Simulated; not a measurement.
# GeNH3 (singlet): HSE06, B2PLYP over a scan of the distance Ge1–H4, cc-pVDZ, part 2 of 2

Gaussian basis; cc-pVDZ, all electrons in the functionals, frozen cores in the correlation of double hybrids and RPA. Earlier steps stand in the parts before.

**14. B2PLYP, 1.361 Å**

in.yaml reads:

```yaml
crystal:
  periodic: [false, false, false]
  atoms:
    - {symbol: Ge, position_ang: [0.000000, 0.011961, 0.271279]}
    - {symbol: N, position_ang: [0.000000, -0.130063, -1.426238]}
    - {symbol: H, position_ang: [0.000000, 1.291045, 1.133569]}
    - {symbol: H, position_ang: [0.000000, -1.134619, 1.004542]}
    - {symbol: H, position_ang: [0.000000, 0.788983, -1.869068]}
basis:
  gaussian: {orbitals: cc-pVDZ}
magnetization: {spin_polarized: true, initial_magnetization: 0}
hamiltonian: {xc: {name: B2PLYP}}
correlation: {electrons: outside_noble_gas}
```

Command:

```
dft run in.yaml --threads 1 --pin off --events-out ev --progress --plain --max-ram 2393MiB
```

What it wrote, shortened:

```text
Functional definition: B2PLYP
  name "B2PLYP"
  cite "Grimme, J. Chem. Phys. 124, 034108 (2006) doi:10.1063/1.2148954"
  cite "Becke, Phys. Rev. A 38, 3098 (1988) doi:10.1103/PhysRevA.38.3098"
  cite "Lee, Yang & Parr, Phys. Rev. B 37, 785 (1988) doi:10.1103/PhysRevB.37.785"
[...]
593 factors; integrals over basis functions are off by at most 1.1e-3 eV
[...]
mean field -58038.65166236 eV, -2132.8811085808 hartree, gradient 6.1e-6 eV, S^2 0.000000; 3 other end points of the search recorded, 0 dependent functions left out
15 core orbitals not correlated: weight in the atoms' cores, before any rotation towards them, 0.997 or more for the frozen orbitals, at most 0.004 for the correlated occupied ones
reference -58038.65179023 eV, -2132.8811132799 hartree; 6, 6 occupied and 35, 35 virtual orbitals, 593 factors
second order -9.69971693 eV of doubles, -0.00000000 eV of singles
Total energy: -58041.27071380 eV, -2132.9773569459 hartree
```

Wall time 3.3 s (1 thread of Arm Neoverse V2, shared host).

From the report: ⟨S²⟩ of the determinant 0.000 (pure singlet: 0.00).

**15. B2PLYP, 1.529 Å**

in.yaml reads:

```yaml
crystal:
  periodic: [false, false, false]
  atoms:
    - {symbol: Ge, position_ang: [0.000000, 0.013551, 0.270262]}
    - {symbol: N, position_ang: [0.000000, -0.128473, -1.427255]}
    - {symbol: H, position_ang: [0.000000, 1.292635, 1.132552]}
    - {symbol: H, position_ang: [0.000000, -1.274515, 1.094008]}
    - {symbol: H, position_ang: [0.000000, 0.790573, -1.870085]}
basis:
  gaussian: {orbitals: cc-pVDZ}
magnetization: {spin_polarized: true, initial_magnetization: 0}
hamiltonian: {xc: {name: B2PLYP}}
correlation: {electrons: outside_noble_gas}
```

Same command.

What it wrote, shortened:

```text
Functional definition: B2PLYP
  name "B2PLYP"
  cite "Grimme, J. Chem. Phys. 124, 034108 (2006) doi:10.1063/1.2148954"
  cite "Becke, Phys. Rev. A 38, 3098 (1988) doi:10.1103/PhysRevA.38.3098"
  cite "Lee, Yang & Parr, Phys. Rev. B 37, 785 (1988) doi:10.1103/PhysRevB.37.785"
[...]
593 factors; integrals over basis functions are off by at most 1.1e-3 eV
[...]
mean field -58038.97385829 eV, -2132.8929490627 hartree, gradient 6.7e-6 eV, S^2 0.000000; 3 other end points of the search recorded, 0 dependent functions left out
15 core orbitals not correlated: weight in the atoms' cores, before any rotation towards them, 0.997 or more for the frozen orbitals, at most 0.004 for the correlated occupied ones
reference -58038.97398653 eV, -2132.8929537756 hartree; 6, 6 occupied and 35, 35 virtual orbitals, 593 factors
second order -9.73593908 eV of doubles, -0.00000000 eV of singles
Total energy: -58041.60269009 eV, -2132.9895568494 hartree
```

It took 3.4 s on 1 thread of Arm Neoverse V2, shared host.

From the report: ⟨S²⟩ of the determinant 0.000 (pure singlet: 0.00).

**16. B2PLYP, 1.706 Å**

in.yaml reads:

```yaml
crystal:
  periodic: [false, false, false]
  atoms:
    - {symbol: Ge, position_ang: [0.000000, 0.015228, 0.269190]}
    - {symbol: N, position_ang: [0.000000, -0.126796, -1.428327]}
    - {symbol: H, position_ang: [0.000000, 1.294312, 1.131480]}
    - {symbol: H, position_ang: [0.000000, -1.421999, 1.188327]}
    - {symbol: H, position_ang: [0.000000, 0.792250, -1.871157]}
basis:
  gaussian: {orbitals: cc-pVDZ}
magnetization: {spin_polarized: true, initial_magnetization: 0}
hamiltonian: {xc: {name: B2PLYP}}
correlation: {electrons: outside_noble_gas}
```

Same command.

What it wrote, shortened:

```text
Functional definition: B2PLYP
  name "B2PLYP"
  cite "Grimme, J. Chem. Phys. 124, 034108 (2006) doi:10.1063/1.2148954"
  cite "Becke, Phys. Rev. A 38, 3098 (1988) doi:10.1103/PhysRevA.38.3098"
  cite "Lee, Yang & Parr, Phys. Rev. B 37, 785 (1988) doi:10.1103/PhysRevB.37.785"
[...]
594 factors; integrals over basis functions are off by at most 1.1e-3 eV
[...]
mean field -58038.74604518 eV, -2132.8845770853 hartree, gradient 7.8e-6 eV, S^2 0.000000; 3 other end points of the search recorded, 0 dependent functions left out
15 core orbitals not correlated: weight in the atoms' cores, before any rotation towards them, 0.997 or more for the frozen orbitals, at most 0.004 for the correlated occupied ones
reference -58038.74617448 eV, -2132.8845818372 hartree; 6, 6 occupied and 35, 35 virtual orbitals, 594 factors
second order -9.79344322 eV of doubles, -0.00000000 eV of singles
Total energy: -58041.39040415 eV, -2132.9817554852 hartree
```

Wall time 3.2 s (1 thread of Arm Neoverse V2, shared host).

From the report: ⟨S²⟩ of the determinant 0.000 (pure singlet: 0.00).

From 1.529 Å: +0.212 eV.

**17. B2PLYP, 1.846 Å**

in.yaml reads:

```yaml
crystal:
  periodic: [false, false, false]
  atoms:
    - {symbol: Ge, position_ang: [0.000000, 0.016554, 0.268342]}
    - {symbol: N, position_ang: [0.000000, -0.125470, -1.429175]}
    - {symbol: H, position_ang: [0.000000, 1.295638, 1.130632]}
    - {symbol: H, position_ang: [0.000000, -1.538617, 1.262907]}
    - {symbol: H, position_ang: [0.000000, 0.793576, -1.872005]}
basis:
  gaussian: {orbitals: cc-pVDZ}
magnetization: {spin_polarized: true, initial_magnetization: 0}
hamiltonian: {xc: {name: B2PLYP}}
correlation: {electrons: outside_noble_gas}
```

The command is unchanged.

What it wrote, shortened:

```text
Functional definition: B2PLYP
  name "B2PLYP"
  cite "Grimme, J. Chem. Phys. 124, 034108 (2006) doi:10.1063/1.2148954"
  cite "Becke, Phys. Rev. A 38, 3098 (1988) doi:10.1103/PhysRevA.38.3098"
  cite "Lee, Yang & Parr, Phys. Rev. B 37, 785 (1988) doi:10.1103/PhysRevB.37.785"
[...]
594 factors; integrals over basis functions are off by at most 1.1e-3 eV
[...]
mean field -58038.36557197 eV, -2132.8705949527 hartree, gradient 8.5e-6 eV, S^2 0.000000; 4 other end points of the search recorded, 0 dependent functions left out
15 core orbitals not correlated: weight in the atoms' cores, before any rotation towards them, 0.997 or more for the frozen orbitals, at most 0.004 for the correlated occupied ones
reference -58038.36570245 eV, -2132.8705997477 hartree; 6, 6 occupied and 35, 35 virtual orbitals, 594 factors
second order -9.85316798 eV of doubles, -0.00000000 eV of singles
Total energy: -58041.02605780 eV, -2132.9683660037 hartree
```

Wall time 5 s (1 thread of Arm Neoverse V2, shared host).

From the report: ⟨S²⟩ of the determinant 0.000 (pure singlet: 0.00).

From 1.529 Å: +0.577 eV.

**18. B2PLYP, 2.138 Å**

in.yaml reads:

```yaml
crystal:
  periodic: [false, false, false]
  atoms:
    - {symbol: Ge, position_ang: [0.000000, 0.019319, 0.266574]}
    - {symbol: N, position_ang: [0.000000, -0.122705, -1.430943]}
    - {symbol: H, position_ang: [0.000000, 1.298403, 1.128864]}
    - {symbol: H, position_ang: [0.000000, -1.781849, 1.418459]}
    - {symbol: H, position_ang: [0.000000, 0.796341, -1.873773]}
basis:
  gaussian: {orbitals: cc-pVDZ}
magnetization: {spin_polarized: true, initial_magnetization: 0}
hamiltonian: {xc: {name: B2PLYP}}
correlation: {electrons: outside_noble_gas}
```

Same command.

What it wrote, shortened:

```text
Functional definition: B2PLYP
  name "B2PLYP"
  cite "Grimme, J. Chem. Phys. 124, 034108 (2006) doi:10.1063/1.2148954"
  cite "Becke, Phys. Rev. A 38, 3098 (1988) doi:10.1103/PhysRevA.38.3098"
  cite "Lee, Yang & Parr, Phys. Rev. B 37, 785 (1988) doi:10.1103/PhysRevB.37.785"
[...]
593 factors; integrals over basis functions are off by at most 1.1e-3 eV
[...]
mean field -58037.37795667 eV, -2132.8343007598 hartree, gradient 2.0e-6 eV, S^2 0.000000; 5 other end points of the search recorded, 0 dependent functions left out
15 core orbitals not correlated: weight in the atoms' cores, before any rotation towards them, 0.997 or more for the frozen orbitals, at most 0.004 for the correlated occupied ones
reference -58037.37809005 eV, -2132.8343056614 hartree; 6, 6 occupied and 35, 35 virtual orbitals, 593 factors
second order -10.02351722 eV of doubles, -0.00000000 eV of singles
Total energy: -58040.08443970 eV, -2132.9337621766 hartree
```

Run time: 6 s. Hardware: 1 thread of Arm Neoverse V2, shared host.

From the report: ⟨S²⟩ of the determinant 0.000 (pure singlet: 0.00).

From 1.529 Å: +1.518 eV.

**19. B2PLYP, 2.408 Å**

in.yaml reads:

```yaml
crystal:
  periodic: [false, false, false]
  atoms:
    - {symbol: Ge, position_ang: [0.000000, 0.021876, 0.264938]}
    - {symbol: N, position_ang: [0.000000, -0.120148, -1.432579]}
    - {symbol: H, position_ang: [0.000000, 1.300960, 1.127228]}
    - {symbol: H, position_ang: [0.000000, -2.006755, 1.562291]}
    - {symbol: H, position_ang: [0.000000, 0.798898, -1.875409]}
basis:
  gaussian: {orbitals: cc-pVDZ}
magnetization: {spin_polarized: true, initial_magnetization: 0}
hamiltonian: {xc: {name: B2PLYP}}
correlation: {electrons: outside_noble_gas}
```

Same command.

What it wrote, shortened:

```text
Functional definition: B2PLYP
  name "B2PLYP"
  cite "Grimme, J. Chem. Phys. 124, 034108 (2006) doi:10.1063/1.2148954"
  cite "Becke, Phys. Rev. A 38, 3098 (1988) doi:10.1103/PhysRevA.38.3098"
  cite "Lee, Yang & Parr, Phys. Rev. B 37, 785 (1988) doi:10.1103/PhysRevB.37.785"
[...]
593 factors; integrals over basis functions are off by at most 1.2e-3 eV
[...]
mean field -58036.51312536 eV, -2132.8025187955 hartree, gradient 1.7e-6 eV, S^2 0.280917; 8 other end points of the search recorded, 0 dependent functions left out
15 core orbitals not correlated: weight in the atoms' cores, before any rotation towards them, 0.997 or more for the frozen orbitals, at most 0.004 for the correlated occupied ones
reference -58036.51326355 eV, -2132.8025238738 hartree; 6, 6 occupied and 35, 35 virtual orbitals, 593 factors
second order -9.71433508 eV of doubles, -0.00000000 eV of singles
Total energy: -58039.13613402 eV, -2132.8989125858 hartree
```

Run time: 11 s. Hardware: 1 thread of Arm Neoverse V2, shared host.

From the report: ⟨S²⟩ of the determinant 0.281 (pure singlet: 0.00).

From 1.529 Å: +2.467 eV.

**20. B2PLYP, 2.853 Å**

in.yaml reads:

```yaml
crystal:
  periodic: [false, false, false]
  atoms:
    - {symbol: Ge, position_ang: [0.000000, 0.026090, 0.262243]}
    - {symbol: N, position_ang: [0.000000, -0.115934, -1.435274]}
    - {symbol: H, position_ang: [0.000000, 1.305174, 1.124533]}
    - {symbol: H, position_ang: [0.000000, -2.377433, 1.799348]}
    - {symbol: H, position_ang: [0.000000, 0.803112, -1.878104]}
basis:
  gaussian: {orbitals: cc-pVDZ}
magnetization: {spin_polarized: true, initial_magnetization: 0}
hamiltonian: {xc: {name: B2PLYP}}
correlation: {electrons: outside_noble_gas}
```

Same command.

What it wrote, shortened:

```text
Functional definition: B2PLYP
  name "B2PLYP"
  cite "Grimme, J. Chem. Phys. 124, 034108 (2006) doi:10.1063/1.2148954"
  cite "Becke, Phys. Rev. A 38, 3098 (1988) doi:10.1103/PhysRevA.38.3098"
  cite "Lee, Yang & Parr, Phys. Rev. B 37, 785 (1988) doi:10.1103/PhysRevB.37.785"
[...]
594 factors; integrals over basis functions are off by at most 1.2e-3 eV
[...]
mean field -58035.83692242 eV, -2132.7776687958 hartree, gradient 1.6e-6 eV, S^2 0.821785; 7 other end points of the search recorded, 0 dependent functions left out
15 core orbitals not correlated: weight in the atoms' cores, before any rotation towards them, 0.996 or more for the frozen orbitals, at most 0.004 for the correlated occupied ones
reference -58035.83706914 eV, -2132.7776741877 hartree; 6, 6 occupied and 35, 35 virtual orbitals, 594 factors
second order -9.08342514 eV of doubles, -0.00000000 eV of singles
Total energy: -58038.28959393 eV, -2132.8678028113 hartree
```

It took 9 s on 1 thread of Arm Neoverse V2, shared host.

From the report: ⟨S²⟩ of the determinant 0.822 (pure singlet: 0.00). The determinant is far from a pure spin state, so its energy mixes those of several spin states (harmless only where they are near-degenerate, as at dissociation).

From 1.529 Å: +3.313 eV.

**21. B2PLYP, 3.410 Å**

in.yaml reads:

```yaml
crystal:
  periodic: [false, false, false]
  atoms:
    - {symbol: Ge, position_ang: [0.000000, 0.031364, 0.258870]}
    - {symbol: N, position_ang: [0.000000, -0.110660, -1.438647]}
    - {symbol: H, position_ang: [0.000000, 1.310448, 1.121160]}
    - {symbol: H, position_ang: [0.000000, -2.841405, 2.096068]}
    - {symbol: H, position_ang: [0.000000, 0.808386, -1.881477]}
basis:
  gaussian: {orbitals: cc-pVDZ}
magnetization: {spin_polarized: true, initial_magnetization: 0}
hamiltonian: {xc: {name: B2PLYP}}
correlation: {electrons: outside_noble_gas}
```

Launched as before.

What it wrote, shortened:

```text
Functional definition: B2PLYP
  name "B2PLYP"
  cite "Grimme, J. Chem. Phys. 124, 034108 (2006) doi:10.1063/1.2148954"
  cite "Becke, Phys. Rev. A 38, 3098 (1988) doi:10.1103/PhysRevA.38.3098"
  cite "Lee, Yang & Parr, Phys. Rev. B 37, 785 (1988) doi:10.1103/PhysRevB.37.785"
[...]
595 factors; integrals over basis functions are off by at most 1.2e-3 eV
[...]
mean field -58035.59704999 eV, -2132.7688536465 hartree, gradient 1.7e-6 eV, S^2 1.021703; 7 other end points of the search recorded, 0 dependent functions left out
15 core orbitals not correlated: weight in the atoms' cores, before any rotation towards them, 0.996 or more for the frozen orbitals, at most 0.004 for the correlated occupied ones
reference -58035.59720392 eV, -2132.7688593033 hartree; 6, 6 occupied and 35, 35 virtual orbitals, 595 factors
second order -8.92113192 eV of doubles, -0.00000000 eV of singles
Total energy: -58038.00590954 eV, -2132.8573776021 hartree
```

Wall time 10 s (1 thread of Arm Neoverse V2, shared host).

From the report: ⟨S²⟩ of the determinant 1.022 (pure singlet: 0.00). The determinant is far from a pure spin state, so its energy mixes those of several spin states (harmless only where they are near-degenerate, as at dissociation).

From 1.529 Å: +3.597 eV.

**22. B2PLYP, 4.203 Å**

in.yaml reads:

```yaml
crystal:
  periodic: [false, false, false]
  atoms:
    - {symbol: Ge, position_ang: [0.000000, 0.038873, 0.254068]}
    - {symbol: N, position_ang: [0.000000, -0.103151, -1.443449]}
    - {symbol: H, position_ang: [0.000000, 1.317957, 1.116358]}
    - {symbol: H, position_ang: [0.000000, -3.501962, 2.518509]}
    - {symbol: H, position_ang: [0.000000, 0.815895, -1.886279]}
basis:
  gaussian: {orbitals: cc-pVDZ}
magnetization: {spin_polarized: true, initial_magnetization: 0}
hamiltonian: {xc: {name: B2PLYP}}
correlation: {electrons: outside_noble_gas}
```

The command is unchanged.

What it wrote, shortened:

```text
Functional definition: B2PLYP
  name "B2PLYP"
  cite "Grimme, J. Chem. Phys. 124, 034108 (2006) doi:10.1063/1.2148954"
  cite "Becke, Phys. Rev. A 38, 3098 (1988) doi:10.1103/PhysRevA.38.3098"
  cite "Lee, Yang & Parr, Phys. Rev. B 37, 785 (1988) doi:10.1103/PhysRevB.37.785"
[...]
595 factors; integrals over basis functions are off by at most 1.2e-3 eV
[...]
mean field -58035.52780389 eV, -2132.7663088993 hartree, gradient 3.2e-6 eV, S^2 1.071596; 7 other end points of the search recorded, 0 dependent functions left out
15 core orbitals not correlated: weight in the atoms' cores, before any rotation towards them, 0.996 or more for the frozen orbitals, at most 0.004 for the correlated occupied ones
reference -58035.52796894 eV, -2132.7663149650 hartree; 6, 6 occupied and 35, 35 virtual orbitals, 595 factors
second order -8.88914654 eV of doubles, -0.00000000 eV of singles
Total energy: -58037.92803851 eV, -2132.8545158947 hartree
```

It took 10 s on 1 thread of Arm Neoverse V2, shared host.

From the report: ⟨S²⟩ of the determinant 1.072 (pure singlet: 0.00). The determinant is far from a pure spin state, so its energy mixes those of several spin states (harmless only where they are near-degenerate, as at dissociation).

From 1.529 Å: +3.675 eV.

**23. B2PLYP, 5.203 Å**

in.yaml reads:

```yaml
crystal:
  periodic: [false, false, false]
  atoms:
    - {symbol: Ge, position_ang: [0.000000, 0.048343, 0.248012]}
    - {symbol: N, position_ang: [0.000000, -0.093681, -1.449505]}
    - {symbol: H, position_ang: [0.000000, 1.327427, 1.110302]}
    - {symbol: H, position_ang: [0.000000, -4.334947, 3.051220]}
    - {symbol: H, position_ang: [0.000000, 0.825365, -1.892335]}
basis:
  gaussian: {orbitals: cc-pVDZ}
magnetization: {spin_polarized: true, initial_magnetization: 0}
hamiltonian: {xc: {name: B2PLYP}}
correlation: {electrons: outside_noble_gas}
```

Launched as before.

What it wrote, shortened:

```text
Functional definition: B2PLYP
  name "B2PLYP"
  cite "Grimme, J. Chem. Phys. 124, 034108 (2006) doi:10.1063/1.2148954"
  cite "Becke, Phys. Rev. A 38, 3098 (1988) doi:10.1103/PhysRevA.38.3098"
  cite "Lee, Yang & Parr, Phys. Rev. B 37, 785 (1988) doi:10.1103/PhysRevB.37.785"
[...]
594 factors; integrals over basis functions are off by at most 1.2e-3 eV
[...]
mean field -58035.51579764 eV, -2132.7658676779 hartree, gradient 1.7e-6 eV, S^2 1.077236; 5 other end points of the search recorded, 0 dependent functions left out
15 core orbitals not correlated: weight in the atoms' cores, before any rotation towards them, 0.996 or more for the frozen orbitals, at most 0.004 for the correlated occupied ones
reference -58035.51597892 eV, -2132.7658743395 hartree; 6, 6 occupied and 35, 35 virtual orbitals, 594 factors
second order -8.88634391 eV of doubles, -0.00000000 eV of singles
Total energy: -58037.91529177 eV, -2132.8540474607 hartree
```

It took 8 s on 1 thread of Arm Neoverse V2, shared host.

From the report: ⟨S²⟩ of the determinant 1.077 (pure singlet: 0.00). The determinant is far from a pure spin state, so its energy mixes those of several spin states (harmless only where they are near-degenerate, as at dissociation).

From 1.529 Å: +3.687 eV.

**24. Against the wave-function levels**

No level is safe as a reference over these points; UCCSD(T) serves as a yardstick only. It comes from earlier runs at the same points. Energies in eV, counted from 1.529 Å; blanks weren't run or aren't comparable.

| level | 1.232 Å | 1.361 Å | 1.529 Å | 1.706 Å | 1.846 Å | 2.138 Å | 2.408 Å | 2.853 Å | 3.410 Å | 4.203 Å | 5.203 Å |
| --- | --- | --- | --- | --- | --- | --- | --- | --- | --- | --- | --- |
| UCCSD(T) | 1.357 | 0.352 | 0.000 | 0.201 | 0.555 | 1.520 | 2.250 | 3.157 | 3.579 | 3.643 | 3.649 |
| HSE06 | 1.256 | 0.333 | 0.000 | 0.208 | 0.568 | 1.504 | 2.364 | 3.248 | 3.542 | 3.613 | 3.623 |
| B2PLYP | 1.259 | 0.332 | 0.000 | 0.212 | 0.577 | 1.518 | 2.467 | 3.313 | 3.597 | 3.675 | 3.687 |

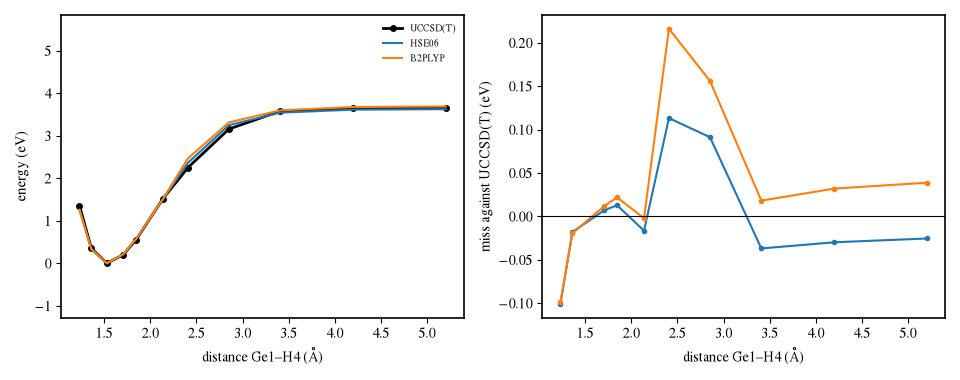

Left: the curves (the axis may cut off levels that run far away). Right: misses against UCCSD(T), in the same colours.

Largest miss and mean time a point (UCCSD(T) took 18 s a point; shared hosts):

| level | largest miss (eV) | where | time a point |
| --- | --- | --- | --- |
| HSE06 | +0.113 | 2.408 Å | 3.9 s |
| B2PLYP | +0.216 | 2.408 Å | 6.5 s |

**25. Results**

This closing draws on all 2 parts.

| quantity | value |
| --- | --- |
| span of the UCCSD(T) curve | 3.649 eV |
| largest miss, HSE06 | +0.113 eV (2.408 Å) |
| largest miss, B2PLYP | +0.216 eV (2.408 Å) |

In words: Of the functionals, HSE06 keep the smallest largest miss at the points compared (at most 0.113 eV) and B2PLYP strays most (0.216 eV, at 2.408 Å). HSE06, B2PLYP clearly break the spin symmetry at some points (⟨S²⟩ up to 1.08 above the pure value), so energy there is bought with a mixed spin. Functionals and the yardstick converge differently with the basis, so part of each miss in cc-pVDZ is the basis. The yardstick itself may be off where one determinant is a poor start.
